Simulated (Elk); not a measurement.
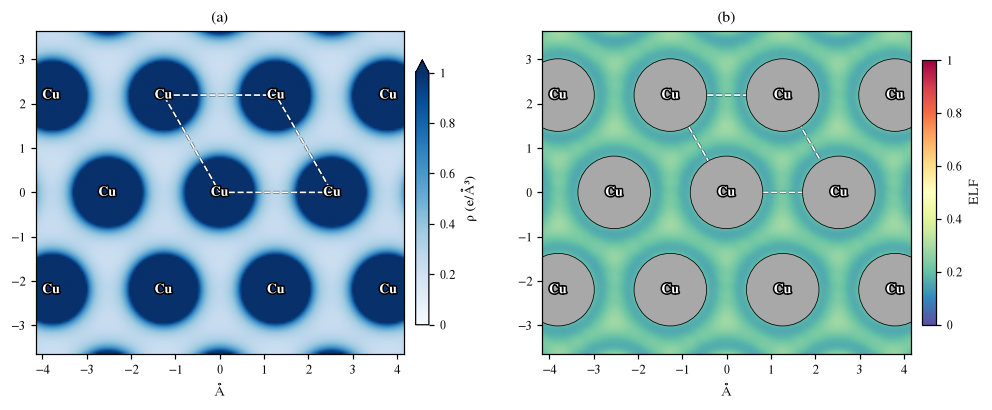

*Cu. (a) electron density; (b) ELF on the (001) plane of the conventional cell. Grey discs cover the atomic cores in the ELF map.*

Space group P6₃/mmc; a structure from a database of computed crystals, not necessarily the ambient phase.

Computed with Elk, Kohn-Sham DFT of a periodic cell, PBE, APW+lo converged.

The calculation treats all electrons.

```
Cu
1.0
     2.53410    0.00000    0.00000
    -1.26705    2.19459    0.00000
     0.00000    0.00000    4.11257
Cu
2
Direct
  0.66667 0.33333 0.75000
  0.33333 0.66667 0.25000
```

What does the map show?

Answer. Atoms in the plane: Cu.
Cu–Cu (2.53 Å): ρ is about 0.28 e/Å³ halfway; the ELF is about 0.20 at the midpoint: no shared electron pair shows on this line.
Between the atoms the lowest density in this plane is 0.22 e/Å³.

Run time: the PBE single point behind this (2 atoms in its input) took 44 s of wall time on 4 threads of Arm Neoverse V1. Launch command: `OMP_NUM_THREADS=4 elk`. The host was shared with other jobs, which can slow a run.
